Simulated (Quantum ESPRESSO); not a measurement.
# Energy-loss spectra of GaP at finite momentum, part 2 of 2

What would EELS show for GaP at finite q?

Quantum ESPRESSO 7.5; DFT, PBE, plane waves with norm-conserving potentials (PseudoDojo), scalar-relativistic, Liouville-Lanczos linear response at finite momentum transfer.

So far, gap on the k-mesh (eV): step 2 (ground state) 1.59.

### Step 4. Loss function, TDDFT (continued)

The loss function −Im 1/ε(q,E), q = 0.30 Å⁻¹ has structure finer than the step of the table below, so its rows give means over 5 eV, whole bins alone (the curve runs from 0 to 40 eV). Peaks (eV: height): 16.9: 2.82.

|q| = 0.30 Å⁻¹. The momentum lies along (1.00, 0.00, 0.00); sum at mesh points, not converged in k. Loss function −Im 1/ε(q,E), q = 0.30 Å⁻¹ against energy loss; means over each step:

| energy loss (eV) | loss function −Im 1/ε(q,E), q = 0.30 Å⁻¹ |
| --- | --- |
| 5 | 0.0227 |
| 10 | 0.367 |
| 15 | 1.82 |
| 20 | 1.31 |
| 25 | 0.350 |
| 30 | 0.186 |
| 35 | 0.126 |

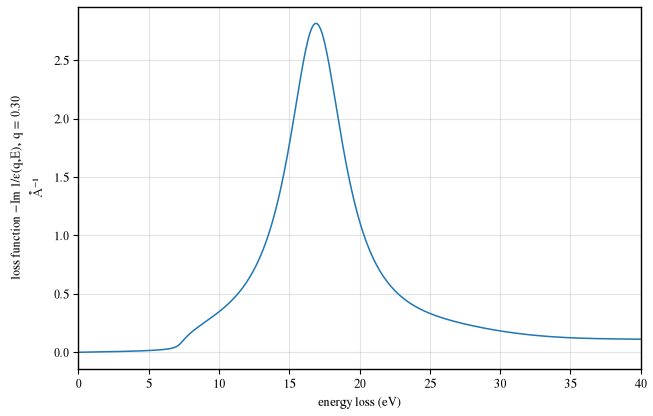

Loss function −Im 1/ε(q,E), q = 0.30 Å⁻¹ against energy loss.

### Step 5. Loss function, RPA

eels.in

```
&lr_input
  prefix = 'x'
  outdir = './tmp'
  restart = .false.
/
&lr_control
  calculator = 'lanczos'
  itermax = 300
  q1 = 0.18402
  q2 = 0.0
  q3 = 0.0
  approximation = 'RPA_with_CLFE'
  pseudo_hermitian = .true.
/
```

spectrum.in

```
&lr_input
  prefix = 'x'
  outdir = './tmp'
  eels = .true.
  itermax0 = 300
  itermax = 20000
  extrapolation = 'osc'
  epsil = 0.02205
  units = 1
  start = 0.0
  end = 40
  increment = 0.08
/
```

On the command line:

```bash
mpirun -n 4 turbo_eels.x -nk 4 -in eels.in
turbo_spectrum.x -in spectrum.in
```

The log of the run:

```text
[banner, memory and clock lines left out]

     IMPORTANT: XC functional enforced from input :
     Exchange-correlation= PBE
                           (   1   4   3   4   0   0   0)
     Any further DFT definition will be discarded

     G-vector sticks info

     I. Timrov, N. Vast, R. Gebauer, and S. Baroni,
     Electron energy loss and inelastic x-ray scattering cross sections
     from time-dependent density-functional perturbation theory
     Phys. Rev. B 88, 064301 (2013); ibid. 91, 139901 (2015).

     I. Timrov, N. Vast, R. Gebauer, and S. Baroni,
[...]
Lanczos iteration:    299
     alpha(00000299)=  0.000000
     beta (00000299)= 44.916921
     gamma(00000299)= 44.916921
     z1=       1  0.000000000000000E+00  0.000000000000000E+00

     Lanczos iteration:    300
     alpha(00000300)=  0.000000
     beta (00000300)= 45.518615
     gamma(00000300)= 45.518615
     z1=       1 -0.477444325481016E-02 -0.573498225905217E-13
     End of Lanczos iterations

     Finished linear response calculation...

                                        0.00s GPU  (     150 calls)
                                        0.00s GPU  (    4200 calls)

     US routines

     EELS routines
                                        0.00s GPU  (     150 calls)
```

Run time: 4.2 min. Hardware: 4 MPI ranks of Arm Neoverse V2, shared host; peak memory 0.23 GiB.

This step gave:

- f-sum rule violated by: 59.55 %
- centre of weight of the strongest loss peak in the window: 16.93 eV

|q| = 0.30 Å⁻¹. The momentum lies along (1.00, 0.00, 0.00); sum at mesh points, not converged in k. Table of loss function −Im 1/ε(q,E), q = 0.30 Å⁻¹ by energy loss; read off at these points:

| energy loss (eV) | loss function −Im 1/ε(q,E), q = 0.30 Å⁻¹ |
| --- | --- |
| 0.00 | 0 |
| 2.50 | 0.00553 |
| 5.00 | 0.0148 |
| 7.50 | 0.105 |
| 10.00 | 0.356 |
| 12.50 | 0.716 |
| 15.00 | 1.71 |
| 16.96 | 2.63 |
| 17.50 | 2.50 |
| 20.00 | 1.14 |
| 22.50 | 0.556 |
| 25.00 | 0.356 |
| 27.50 | 0.259 |
| 30.00 | 0.193 |
| 32.50 | 0.150 |
| 35.00 | 0.126 |
| 37.50 | 0.115 |
| 40.00 | 0.110 |

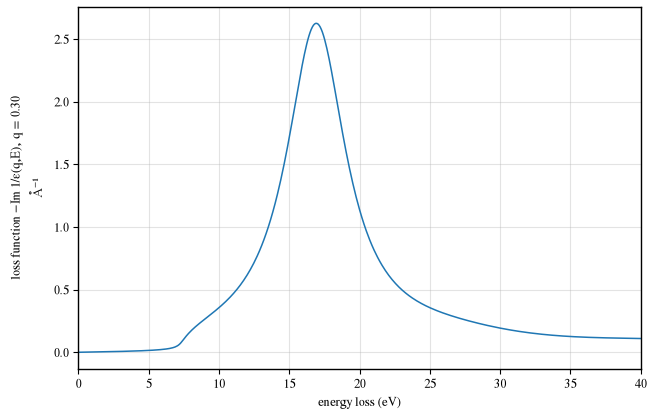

Loss function −Im 1/ε(q,E), q = 0.30 Å⁻¹ against energy loss.

The centre of weight of the strongest loss peak stays at 16.9 eV, at about the same cost.

### Step 6. Outcome

| Property | Result |
| --- | --- |
| centre of weight of the strongest loss peak in the window (loss function, TDDFT, q = 0.30 per Å) | 16.9 eV |
| centre of weight of the strongest loss peak in the window (loss function, RPA, q = 0.30 per Å) | 16.9 eV |

In words: The centre of weight of the loss peak changes by under 1 % in “loss function, RPA”. At q = 0.30 Å⁻¹ the loss function has distinct maxima near 16.9 eV. Heights and fine structure depend on the k-mesh and the broadening typed, and on the length of the Lanczos chain. The window ends at 40 eV, and stronger loss can lie above it. Excitons are missing, and the PBE gap shifts the onset of loss.

[Machine, clock, banner and «Message from routine» lines are left out of the logs.]

[Logs are printed without paths, hosts, clocks, repeated set-up lines and the standing remarks that a program may print on its own settings, such as how far it seeks lower states.]

[Hosts, paths, dates, database ids (printed as entryN), source tags and the programs' standing remarks are cut or masked in the printed files.]
